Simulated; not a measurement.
**TlSn (001): surface energy and levels**

This session takes TlSn and sets out to relax the bulk, then cut the (001) surface, relax it and get its surface energy and levels.

Program: an electronic-structure code. Level of theory: DFT PBEsol, scalar-relativistic, plane waves, PAW. These are calculated values, not measurements.

1 further run of the same task is left out (it didn't finish).

**1. The starting structure**

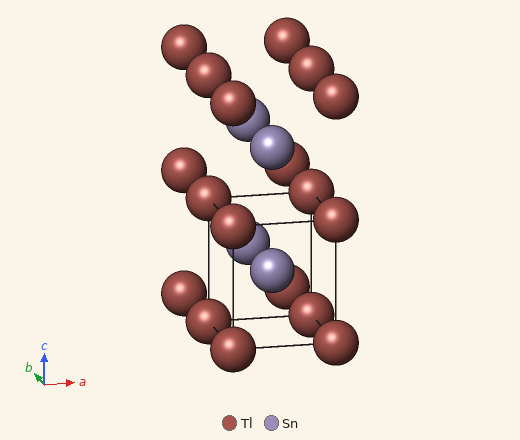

The starting structure, seen slightly off an axis (thallium brown, tin purple). 1×2×2 cells are drawn. Atoms on the faces are drawn again on the opposite ones.

Structure file:

```
CELL_PARAMETERS angstrom
3.61473 0.00000 0.00000
0.00000 3.61473 0.00000
0.00000 0.00000 4.37500
ATOMIC_POSITIONS crystal
Tl 0.00000 0.00000 0.00000
Sn 0.50000 0.50000 0.50000
```

The structure comes from the Crystallography Open Database.

**2. Probe: one point at the start**

File input.yaml:

```yaml
crystal:
  lattice:
    - [3.6147290223, 0.0, 0.0]
    - [0.0, 3.6147290223, 0.0]
    - [0.0, 0.0, 4.3749989796]
  atoms:
    - { symbol: Tl, position: [0.0, 0.0, 0.0] }
    - { symbol: Sn, position: [0.5, 0.5, 0.5] }
basis:
  ecutwfc: 420
kpoints:
  mp_grid: { grid: [6, 6, 4] }
hamiltonian:
  xc: pbesol
scf:
  occupations: { method: gaussian, width: 0.1 }
output:
  forces: true
  stress: true
  eigenvalues: true
```

Started as:

```console
dft run input.yaml --threads 2 --pin off --max-ram 5632MiB --backend cpu --events-out ev --progress --plain --runs-dir out
```

What it wrote, cut to the lines that bear on the results:

```text
Warning: RAYON_NUM_THREADS=2 ignored (pool sized by the plan → 2); use --threads N
[...]
Pseudopotentials: kind: paw
Pseudopotential: Tl, paw, valence charge 13, recommended cutoff 420 eV (normal), Tl.paw
Pseudopotential: Sn, paw, valence charge 14, recommended cutoff 420 eV (normal), Sn.paw
Functional definition: PBEsol
[...]
Crystal: 2 atoms, lattice volume = 57.165 Å³
Basis set: ecut = 420 eV, 1103 PW (Γ), exchange–correlation on 50×50×60 points (8 copies of the dense FFT grid, shifted against one another)
Bands: 18, of which v1, the nominal top of the filled ones, is band 14 counted from 1 (13 counted from 0)
Symmetry: 16 space group operations
Space group: P4/mmm (ITA 123), of the structure as read, at distance tolerance 3.9e-5 Å
[...]
SCF converged after 6 iterations
Free energy (F): -17245.316139 eV
[...]
E sigma→0 (E₀):  -17245.311192 eV
Entropy (-TS):   -0.009893 eV (-4.947 meV/atom)
Fermi energy:    10.368268 eV
[...]
--- Forces (eV/Å), atoms counted from 1 ---
  atom   1  Tl    -0.00000000     0.00000000     0.00000000
  atom   2  Sn     0.00000000     0.00000000     0.00000000
[...]
--- Stress (GPa, compression-positive) ---
       -2.323715       0.000000       0.000000
        0.000000      -2.323715       0.000000
        0.000000       0.000000      -0.608300
  P = ⅓ Tr σ = -1.7519 GPa (-17.519 kbar)
--- Band table (eV; the first three rows and the last of 30) ---
  k-point 0: bands = ["-11.3589", "-11.3357", "-11.3031", "-11.3031", "-11.2846", "-1.4703", "-1.3535", "-1.1472", "-1.1472", "-1.0868", "-0.3255", "7.1741", "8.5090", "11.7208", "11.7208", "15.2632", "16.1164", "18.8319"]
[...]
```

Run time: 1.2 s. Hardware: 2 threads of Arm Neoverse V1, shared host; peak memory 0.32 GiB.

The probe gives pressure -1.8 GPa, largest force 0.00 eV/Å, gap on this mesh none (metal). The gap decides the next run's mesh: 12×12×10 points.

**3. The relaxation**

Edit input.yaml of step 2 so:

```diff
@@ -11,3 +11,3 @@
 kpoints:
-  mp_grid: { grid: [6, 6, 4] }
+  mp_grid: { grid: [12, 12, 10] }
 hamiltonian:
@@ -20 +20,10 @@
   eigenvalues: true
+  write_density: true
+  write_potential: true
+  elf: true
+  volumetric_format: npy
+relax:
+  adjacent_minimum: "off"
+  f_tol: 0.005
+  max_steps: 80
+  cell: { stress_tol: 0.05 }
```

Started as:

```console
dft run input.yaml --threads 2 --pin off --max-ram 5632MiB --backend cpu --events-out ev --progress --plain --runs-dir out
```

What it wrote:

```text
Warning: RAYON_NUM_THREADS=2 ignored (pool sized by the plan → 2); use --threads N
Engine: dft, aarch64-unknown-linux-gnu
Pseudopotentials: kind: paw
Pseudopotential: Tl, paw, valence charge 13, recommended cutoff 420 eV (normal), Tl.paw
Pseudopotential: Sn, paw, valence charge 14, recommended cutoff 420 eV (normal), Sn.paw
Functional definition: PBEsol
  exchange = pbesol_x
  correlation = pbesol_c
Crystal: 2 atoms, lattice volume = 57.165 Å³
Basis set: ecut = 420 eV, 1103 PW (Γ), exchange–correlation on 50×50×60 points (8 copies of the dense FFT grid, shifted against one another)
Bands: 18, of which v1, the nominal top of the filled ones, is band 14 counted from 1 (13 counted from 0)
Symmetry: 16 space group operations
Space group: P4/mmm (ITA 123), of the structure as read, at distance tolerance 3.9e-5 Å
k-points: 168 of 1440
Non-local potential: Tl, projectors of the file, l = 0: 2, l = 1: 2, l = 2: 2, l = 3: 1
Non-local potential: Sn, projectors of the file, l = 0: 2, l = 1: 2, l = 2: 2, l = 3: 2
PAW form: soft (Blöchl's): semilocal exchange-correlation on the pseudo side does not see the compensation charge
PAW frozen core: Tl, regenerated for the run's functional, and the local potential with it (the file was generated under x = pbe(κ = 0.804, μ = 0.2195149727645171), c = pbe(β = 0.06672455060314922))
PAW frozen core: Sn, regenerated for the run's functional, and the local potential with it (the file was generated under x = pbe(κ = 0.804, μ = 0.2195149727645171), c = pbe(β = 0.06672455060314922))
PAW one-centre angular grid: Tl, 590 points (default); XC on 64 Gauss nodes
PAW one-centre angular grid: Sn, 590 points (default); XC on 64 Gauss nodes
Initial density: superposition of atomic densities (neutral atoms: chi_scale 0, normalization atom), corrected by the library's trained network
Initial wavefunctions: pseudopotential atomic-orbital guess
Functional: x = pbesol(κ = 0.804, μ = 0.12345679012345678), c = pbesol(β = 0.046)
SCF iter   1: F=—  HF=-17245.350662 eV  |F-HF|=—  |Δ(HF+E_count)|=         —  Δρ=2.53e-3  dr2=3.05e-3  ethr=1.77e-3  ⟨swp⟩=5.9  Hψ=15277  notcnv=0
preconditioner: auto → Kerker (q_TF=auto, 2.408 Å⁻¹)  [metal: Δε(μ)=0.020 eV  Ē_g=17.048 eV  σ=0.100 eV  W_gap=0.11  n_scr=14 (ndim 8)  ℏωp=25.5 eV  f_vac=0.000  D(μ)=1.49/eV (n_scr^D=6)]
SCF iter   2: F=—  HF=-17245.347458 eV  |F-HF|=—  |Δ(HF+E_count)|=   3.20e-3  Δρ=1.13e-3  dr2=6.74e-4  ethr=1.13e-5  ⟨swp⟩=2.5  Hψ=6552  notcnv=0
SCF iter   3: F=—  HF=-17245.347199 eV  |F-HF|=—  |Δ(HF+E_count)|=   2.60e-4  Δρ=2.15e-4  dr2=3.02e-5  ethr=2.50e-6  ⟨swp⟩=2.1  Hψ=5083  notcnv=0
SCF iter   4: F=—  HF=-17245.347190 eV  |F-HF|=—  |Δ(HF+E_count)|=   8.38e-6  Δρ=1.22e-4  dr2=9.40e-6  ethr=1.12e-7  ⟨swp⟩=2.0  Hψ=5158  notcnv=0
SCF iter   5: F=—  HF=-17245.347187 eV  |F-HF|=—  |Δ(HF+E_count)|=   3.24e-6  Δρ=3.59e-5  dr2=8.98e-7  ethr=3.48e-8  ⟨swp⟩=2.1  Hψ=4597  notcnv=0
SCF iter   6: F=-17245.347187 eV  HF=-17245.347187 eV  |F-HF|=3.99e-8  |Δ(HF+E_count)|=   2.72e-7  Δρ=9.65e-6  dr2=3.75e-8  ethr=3.70e-10  ⟨swp⟩=8.2  Hψ=20835  notcnv=0
SCF 1 converged in 6 iterations: F = -17245.347187 eV  dr2 = 3.75e-8
relax step   1: F+E_penalty+E_count = -17245.34718679 eV  Δ(F+E_penalty+E_count) = +0.000e0 eV  max|allowed force component| = 3.944e-29 eV/Å  Δτ_max = 0.0000 Å  P = -1.664 GPa  Ω = 57.165 Å³  (6 SCF iters, dr2 threshold 1.00e-7 eV, accepted)
Crystal: 2 atoms, lattice volume = 54.916 Å³
Basis set: ecut = 420 eV, 1075 PW (Γ), exchange–correlation on 50×50×60 points (8 copies of the dense FFT grid, shifted against one another)
Initial density: handed on by an earlier stage of this run
Initial wavefunctions: those handed on with the density
iter 1 solved again at ethr=1.50e-6 eV; its pass at ethr=3.10e-3 eV (dr2=4.06e-4 eV) is discarded
SCF iter   1: F=—  HF=-17245.361447 eV  |F-HF|=—  |Δ(HF+E_count)|=         —  Δρ=8.07e-4  dr2=4.54e-4  ethr=1.50e-6  ⟨swp⟩=2.2  Hψ=20224  notcnv=0
preconditioner: auto → Kerker (q_TF=auto, 2.424 Å⁻¹)  [metal: Δε(μ)=0.013 eV  Ē_g=17.241 eV  σ=0.100 eV  W_gap=0.07  n_scr=14 (ndim 8)  ℏωp=26.0 eV  f_vac=0.000  D(μ)=1.46/eV (n_scr^D=6)]
SCF iter   2: F=—  HF=-17245.361332 eV  |F-HF|=—  |Δ(HF+E_count)|=   1.15e-4  Δρ=4.83e-4  dr2=1.53e-4  ethr=1.50e-6  ⟨swp⟩=2.0  Hψ=4613  notcnv=0
SCF iter   3: F=—  HF=-17245.361288 eV  |F-HF|=—  |Δ(HF+E_count)|=   4.46e-5  Δρ=1.10e-4  dr2=8.07e-6  ethr=5.65e-7  ⟨swp⟩=2.7  Hψ=5374  notcnv=0
SCF iter   4: F=—  HF=-17245.361286 eV  |F-HF|=—  |Δ(HF+E_count)|=   1.48e-6  Δρ=1.86e-5  dr2=2.76e-7  ethr=2.99e-8  ⟨swp⟩=2.4  Hψ=5177  notcnv=0
SCF iter   5: F=-17245.361286 eV  HF=-17245.361286 eV  |F-HF|=8.85e-9  |Δ(HF+E_count)|=  6.44e-10  Δρ=4.13e-6  dr2=1.95e-8  ethr=7.41e-10  ⟨swp⟩=8.7  Hψ=18177  notcnv=0
SCF 2 converged in 5 iterations: F = -17245.361286 eV  dr2 = 1.95e-8
relax step   2: F+E_penalty+E_count = -17245.36128630 eV  Δ(F+E_penalty+E_count) = -1.410e-2 eV  max|allowed force component| = 3.865e-29 eV/Å  Δτ_max = 0.0000 Å  P = -0.025 GPa  Ω = 54.916 Å³  energy of the carried Pulay correction = +4.987e-4 eV  (5 SCF iters, dr2 threshold 2.00e-7 eV, accepted)
Crystal: 2 atoms, lattice volume = 54.728 Å³
iter 1 solved again at ethr=7.77e-8 eV; its pass at ethr=3.10e-3 eV (dr2=2.10e-5 eV) is discarded
SCF iter   1: F=—  HF=-17245.363901 eV  |F-HF|=—  |Δ(HF+E_count)|=         —  Δρ=1.83e-4  dr2=1.85e-5  ethr=7.77e-8  ⟨swp⟩=3.1  Hψ=20786  notcnv=0
preconditioner: auto → Kerker (q_TF=auto, 2.425 Å⁻¹)  [metal: Δε(μ)=0.010 eV  Ē_g=17.276 eV  σ=0.100 eV  W_gap=0.05  n_scr=14 (ndim 8)  ℏωp=26.1 eV  f_vac=0.000  D(μ)=1.32/eV (n_scr^D=6)]
SCF iter   2: F=—  HF=-17245.363901 eV  |F-HF|=—  |Δ(HF+E_count)|=   2.73e-8  Δρ=1.21e-4  dr2=8.57e-6  ethr=6.86e-8  ⟨swp⟩=1.0  Hψ=3024  notcnv=0
SCF iter   3: F=—  HF=-17245.363901 eV  |F-HF|=—  |Δ(HF+E_count)|=   2.32e-7  Δρ=1.78e-5  dr2=2.40e-7  ethr=3.17e-8  ⟨swp⟩=1.3  Hψ=3096  notcnv=0
SCF iter   4: F=-17245.363901 eV  HF=-17245.363901 eV  |F-HF|=1.07e-8  |Δ(HF+E_count)|=   1.57e-8  Δρ=6.87e-6  dr2=3.30e-8  ethr=7.41e-10  ⟨swp⟩=9.4  Hψ=19679  notcnv=0
SCF 3 converged in 4 iterations: F = -17245.363901 eV  dr2 = 3.30e-8
relax step   3: F+E_penalty+E_count = -17245.36390098 eV  Δ(F+E_penalty+E_count) = -2.615e-3 eV  max|allowed force component| = 3.155e-30 eV/Å  Δτ_max = 0.0000 Å  P = +0.145 GPa  Ω = 54.728 Å³  energy of the carried Pulay correction = +5.411e-4 eV  (4 SCF iters, dr2 threshold 2.00e-7 eV, accepted)
[... from here on, the SCF cycles and remarks between the steps are left out ...]
relax step   4: F+E_penalty+E_count = -17245.36708747 eV  Δ(F+E_penalty+E_count) = -3.186e-3 eV  max|allowed force component| = 1.595e-29 eV/Å  Δτ_max = 0.0000 Å  P = +0.196 GPa  Ω = 54.729 Å³  energy of the carried Pulay correction = +5.401e-4 eV  (4 SCF iters, dr2 threshold 2.00e-7 eV, accepted)
relax step   5: F+E_penalty+E_count = -17245.38462687 eV  Δ(F+E_penalty+E_count) = -1.754e-2 eV  max|allowed force component| = 6.311e-30 eV/Å  Δτ_max = 0.0000 Å  P = +0.294 GPa  Ω = 54.849 Å³  energy of the carried Pulay correction = +5.083e-4 eV  (5 SCF iters, dr2 threshold 2.00e-7 eV, accepted)
relax step   6: F+E_penalty+E_count = -17245.39811377 eV  Δ(F+E_penalty+E_count) = -1.349e-2 eV  max|allowed force component| = 2.034e-28 eV/Å  Δτ_max = 0.0000 Å  P = -0.060 GPa  Ω = 55.085 Å³  energy of the carried Pulay correction = +4.503e-4 eV  (5 SCF iters, dr2 threshold 2.00e-7 eV, accepted)
relax step   7: F+E_penalty+E_count = -17245.40060194 eV  Δ(F+E_penalty+E_count) = -2.488e-3 eV  max|allowed force component| = 1.986e-28 eV/Å  Δτ_max = 0.0000 Å  P = +0.249 GPa  Ω = 54.555 Å³  energy of the carried Pulay correction = +5.678e-4 eV  (5 SCF iters, dr2 threshold 2.00e-7 eV, accepted)
relax step   8: F+E_penalty+E_count = -17245.40193812 eV  Δ(F+E_penalty+E_count) = -1.336e-3 eV  max|allowed force component| = 3.254e-30 eV/Å  Δτ_max = 0.0000 Å  P = -0.068 GPa  Ω = 54.942 Å³  energy of the carried Pulay correction = +4.797e-4 eV  (4 SCF iters, dr2 threshold 2.00e-7 eV, accepted)
relax step   9: F+E_penalty+E_count = -17245.40200950 eV  Δ(F+E_penalty+E_count) = -7.138e-5 eV  max|allowed force component| = 0.000e0 eV/Å  Δτ_max = 0.0000 Å  P = +0.025 GPa  Ω = 54.840 Å³  energy of the carried Pulay correction = +5.033e-4 eV  (3 SCF iters, dr2 threshold 4.01e-8 eV, accepted)
relax step  10: F+E_penalty+E_count = -17245.40288173 eV  Δ(F+E_penalty+E_count) = -8.722e-4 eV  max|allowed force component| = 3.205e-30 eV/Å  Δτ_max = 0.0000 Å  P = +0.056 GPa  Ω = 54.840 Å³  stress off target by 1.61e-1 GPa  SCF on the basis re-selected at this cell (its energy is not comparable with the rows above)  (6 SCF iters)
relax step  11: F+E_penalty+E_count = -17245.40301447 eV  Δ(F+E_penalty+E_count) = -1.327e-4 eV  max|allowed force component| = 1.972e-31 eV/Å  Δτ_max = 0.0000 Å  P = +0.013 GPa  Ω = 54.890 Å³  energy of the carried Pulay correction = -9.975e-6 eV  (3 SCF iters, dr2 threshold 6.46e-8 eV, accepted)
iter 1 solved again at ethr=7.43e-8 eV; its pass at ethr=3.10e-3 eV (dr2=2.01e-5 eV) is discarded
SCF iter   1: F=—  HF=-17245.403022 eV  |F-HF|=—  |Δ(HF+E_count)|=         —  Δρ=9.90e-6  dr2=4.24e-8  ethr=7.43e-8  ⟨swp⟩=3.2  Hψ=23811  notcnv=0
SCF iter   2: F=—  HF=-17245.403024 eV  |F-HF|=—  |Δ(HF+E_count)|=   2.32e-6  Δρ=5.67e-6  dr2=2.06e-8  ethr=1.57e-10  ⟨swp⟩=2.1  Hψ=5136  notcnv=0
SCF iter   3: F=—  HF=-17245.403024 eV  |F-HF|=—  |Δ(HF+E_count)|=   1.00e-9  Δρ=1.55e-6  dr2=2.60e-9  ethr=7.65e-11  ⟨swp⟩=1.9  Hψ=3878  notcnv=0
SCF iter   4: F=—  HF=-17245.403024 eV  |F-HF|=—  |Δ(HF+E_count)|=  8.19e-10  Δρ=7.36e-7  dr2=2.27e-10  ethr=9.64e-12  ⟨swp⟩=2.5  Hψ=5237  notcnv=0
SCF iter   5: F=-17245.403024 eV  HF=-17245.403024 eV  |F-HF|=3.64e-12  |Δ(HF+E_count)|=  4.37e-11  Δρ=1.28e-7  dr2=9.06e-12  ethr=1.00e-12  ⟨swp⟩=4.3  Hψ=14732  notcnv=0
SCF 12 converged in 5 iterations: F = -17245.403024 eV  dr2 = 9.06e-12
relax step  12: F+E_penalty+E_count = -17245.40302426 eV  Δ(F+E_penalty+E_count) = -9.790e-6 eV  max|allowed force component| = 0.000e0 eV/Å  Δτ_max = 0.0000 Å  P = +0.013 GPa  Ω = 54.890 Å³  stress off target by 3.90e-2 GPa  SCF on the basis re-selected at this cell (its energy is not comparable with the rows above)  (5 SCF iters)
basis re-selected at this cell: Δ(F+E_penalty+E_count) = -9.790e-6 eV, ΔP = -0.000 GPa vs the last step (what re-selecting the basis moved, of the pressure what is left beyond the Pulay correction that the steps carried, after the strain that the cell walked since its last selection, with what the two solves' SCF thresholds leave and, on support functions, any second-order correction that the steps lacked; it is no measure of the basis error at this ecutwfc). This SCF's stress stands 3.90e-2 GPa from its target on what of the cell is left free (relax.cell.stress_tol is 5.00e-2 GPa) and its largest allowed force component is 0.00e0 eV/Å (relax.f_tol is 5.00e-3 eV/Å): within both
SCF converged after 5 iterations
Free energy (F): -17245.403024 eV
Harris-Foulkes:  -17245.403024 eV  (|F-HF|=3.64e-12)
Internal energy: -17245.396706 eV  (E = F + TS)
E sigma→0 (E₀):  -17245.399865 eV
Entropy (-TS):   -0.006318 eV (-3.159 meV/atom)
Fermi energy:    10.653035 eV
--- Per-component energies (eV) ---
  E_band       = -70.492570
  E_kinetic    = 520.384244
  E_local      = -1687.378921  (includes V_loc(G=0)·N_el)
  E_nonlocal   = 288.208619
  E_hartree    = 836.843532
  E_xc         = -608.793836
  E_vxc        = -239.944568  (∫ρ·V_xc dr)
  E_paw        = -14080.782869  (= ΣΔE_a)
  E_vpaw       = -625.448983  (= ΣTr[D̂ρ^β])
  E_aug_tail   = 0.000033  (compensation charges beyond the density's cutoff)
  E_ewald      = -2514.200613
  E_core_change = 0.323105  (= ΣΔE_core)
  E_smearing   = -0.006318  (= −TS)
  E_closure    = 0.000000  (closes the sum)
  Σ components = -17245.403024   (vs F -17245.403024, Δ=0.00e0)
--- Forces (eV/Å), atoms counted from 1 ---
  atom   1  Tl     0.00000000     0.00000000     0.00000000
  atom   2  Sn     0.00000000     0.00000000     0.00000000
  max |Σ_I F_I| component: 0.00e0 eV/Å
--- Stress (GPa, compression-positive) ---
       -0.000128       0.000000       0.000000
        0.000000      -0.000128       0.000000
        0.000000       0.000000       0.039048
  P = ⅓ Tr σ = 0.0129 GPa (0.129 kbar)
--- Band table (eV; the first three rows and the last of 168) ---
  k-point 0: bands = ["-10.8262", "-10.7685", "-10.6857", "-10.6857", "-10.6356", "-1.1754", "-0.9268", "-0.5297", "-0.5297", "-0.4088", "-0.0239", "5.8697", "7.4592", "14.1747", "14.1747", "17.7815", "18.2061", "19.9529"]
  k-point 1: bands = ["-10.8262", "-10.7682", "-10.6856", "-10.6856", "-10.6356", "-1.1754", "-0.9235", "-0.5310", "-0.5310", "-0.4088", "0.0394", "5.2049", "8.2360", "14.2483", "14.2483", "17.8210", "18.2095", "19.6142"]
  k-point 2: bands = ["-10.8261", "-10.7674", "-10.6855", "-10.6855", "-10.6356", "-1.1756", "-0.9160", "-0.5344", "-0.5344", "-0.4090", "0.2309", "4.1953", "9.5787", "14.4633", "14.4633", "17.9375", "18.2189", "18.7483"]
  k-point 167: bands = ["-10.7522", "-10.7392", "-10.7392", "-10.6706", "-10.5642", "-1.0165", "-0.8327", "-0.8327", "-0.4798", "-0.1597", "6.4304", "7.5857", "9.4311", "9.4311", "10.5551", "10.5551", "11.8131", "11.9058"]
--- Relaxed structure (10 steps of the walk, 10 accepted, 2 SCFs on fresh bases) ---
  F+E_penalty+E_count = -17245.40302426 eV   max|allowed force component| = 0.000e0 eV/Å   (the final SCF, on the basis selected at the relaxed cell)
  cell:  # Å, volume = 54.8896 Å³
    - [3.3087047180116578, -9.261904216353838e-34, 0.0]
    - [1.2424505656084417e-33, 3.3087047180116578, 0.0]
    - [0.0, 0.0, 5.0138781868054565]
  atoms:
    - { symbol: Tl, position: [7.50649244594438e-35, 2.2763699311879155e-38, 0.0] }
    - { symbol: Sn, position: [0.5, 0.5, 0.5] }
```

Run time: 63 s. Hardware: 2 threads of Arm Neoverse V1, shared host; peak memory 0.45 GiB.

The steps of the relaxation:

```csv
step,E - E(step 1) (eV/cell),largest force component (eV/Å),pressure (GPa),volume (Å³)
1,0.0000,0.0000,-1.66,57.16
2,-0.0141,0.0000,-0.02,54.92
3,-0.0167,0.0000,0.15,54.73
4,-0.0199,0.0000,0.20,54.73
5,-0.0374,0.0000,0.29,54.85
6,-0.0509,0.0000,-0.06,55.09
7,-0.0534,0.0000,0.25,54.56
8,-0.0548,0.0000,-0.07,54.94
9,-0.0548,0.0000,0.03,54.84
10,-0.0557,0.0000,0.06,54.84
11,-0.0558,0.0000,0.01,54.89
12,-0.0558,0.0000,0.01,54.89
```

Step 1 is the start. Steps 10, 12 each repeat the geometry before them on a plane-wave basis chosen anew, so the energy can jump there without any move.

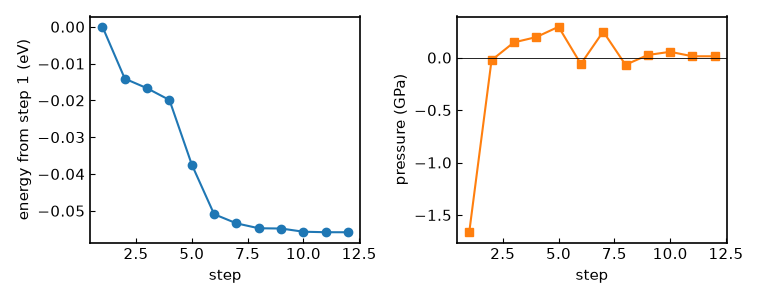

Energy and pressure along the relaxation.

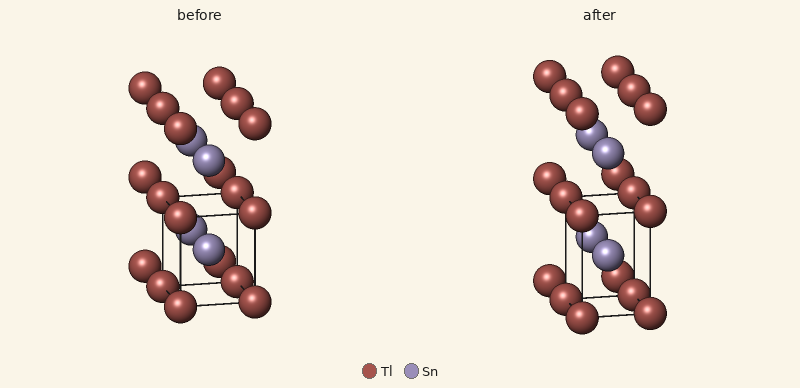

The structure before (left) and after (right) the relaxation, drawn at the same scale.

|  | before | after | change |
| --- | --- | --- | --- |
| a (Å) | 3.615 | 3.309 | -8.5 % |
| b (Å) | 3.615 | 3.309 | -8.5 % |
| c (Å) | 4.375 | 5.014 | +14.6 % |
| volume (Å³/atom) | 28.58 | 27.44 | -4.0 % |
| shortest distance (Å) | 3.364 | 3.309 | -1.7 % |
| space group (0.01 Å) | P4/mmm | P4/mmm | same |

Forces and stress were held to the start's 16 operations: a distortion of lower symmetry was not tested.

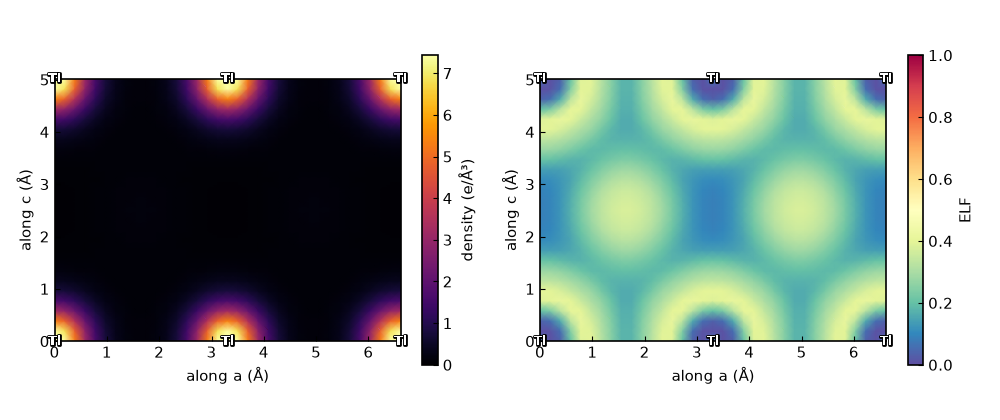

Density (left) and ELF (right) in a lattice plane of the grid's cell (edges 3.31 and 5.01 Å, at 0.000 of the third edge), which holds Tl. Only atoms in the plane are labelled; the density scale stops at 7.43 e/Å³. Both are smooth fields of the valence electrons: close to the nuclei they are not physical.

**4. Variant: preconditioner kerker_dos**

Edit input.yaml of step 3 so:

```diff
@@ -16,10 +16,7 @@
   occupations: { method: gaussian, width: 0.1 }
+  mixing: { preconditioner: kerker_dos }
 output:
   forces: true
+  eigenvalues: true
   stress: true
-  eigenvalues: true
-  write_density: true
-  write_potential: true
-  elf: true
-  volumetric_format: npy
 relax:
```

Started as:

```console
dft run input.yaml --threads 2 --pin off --max-ram 5632MiB --backend cpu --events-out ev --progress --plain --runs-dir out
```

What it wrote, cut to the lines that bear on the results:

```text
Warning: RAYON_NUM_THREADS=2 ignored (pool sized by the plan → 2); use --threads N
[...]
Pseudopotentials: kind: paw
Pseudopotential: Tl, paw, valence charge 13, recommended cutoff 420 eV (normal), Tl.paw
Pseudopotential: Sn, paw, valence charge 14, recommended cutoff 420 eV (normal), Sn.paw
Functional definition: PBEsol
[...]
Crystal: 2 atoms, lattice volume = 57.165 Å³
[...]
--- Relaxed structure (10 steps of the walk, 10 accepted, 2 SCFs on fresh bases) ---
  F+E_penalty+E_count = -17245.40302431 eV   max|allowed force component| = 1.302e-29 eV/Å   (the final SCF, on the basis selected at the relaxed cell)
  cell:  # Å, volume = 54.8897 Å³
    - [3.308705325435268, 2.507491141500673e-33, 0.0]
    - [2.507491141500673e-33, 3.308705325435268, 0.0]
    - [0.0, 0.0, 5.013886063986942]
  atoms:
    - { symbol: Tl, position: [7.906157966720085e-35, -1.6617500497671783e-36, 0.0] }
    - { symbol: Sn, position: [0.5, 0.5, 0.5] }
```

It took 58 s on 2 threads of Arm Neoverse V1, shared host; peak memory 0.45 GiB.

```tsv
run	ending	energy change	pressure (GPa)	gap (eV)	force (eV/Å)	cycles	time
step 3	converged	0	0.0	0.00	0.00	-	63 s
variant	converged	0.0 meV/atom	0.0	0.00	0.00	-	58 s
```

Same state: the changed mixing leaves the energy within 0.5 meV/atom.

(Part 1 of 3 ends here.)
